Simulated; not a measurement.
# How the atoms sit in LaNbO₄

LaNbO₄ (space group C2/c, No. 15), with a = 7.247 Å, b = 11.422 Å, c = 5.156 Å and β = 130.2°. Cell and atoms were relaxed with PBEsol.

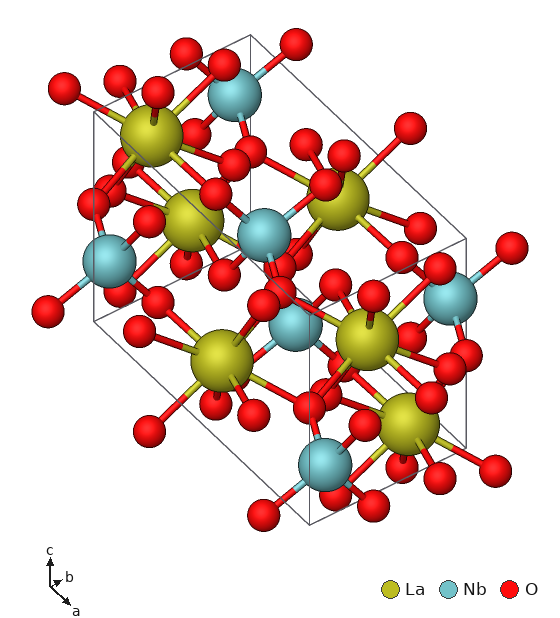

Thin lines mark the conventional cell. Atoms beyond the cell are drawn where they complete the neighbours of those inside.

Around each La lie eight O, 2.43–2.54 Å away. Each Nb has four O neighbours, 1.85–1.93 Å away. Each O is bound to two La and one Nb. Taken together, the bonds run through the whole crystal in three dimensions.

The conventional cell holds 4 formula units in 325.9 Å³, which makes a density of 6.03 g/cm³.

Measured cost: 1.7 min on 8 threads of Arm Neoverse V2, shared host (cell relaxation, PBEsol, LaNbO4, 12 atoms, k-mesh 6×6×8, cutoff 420 eV).
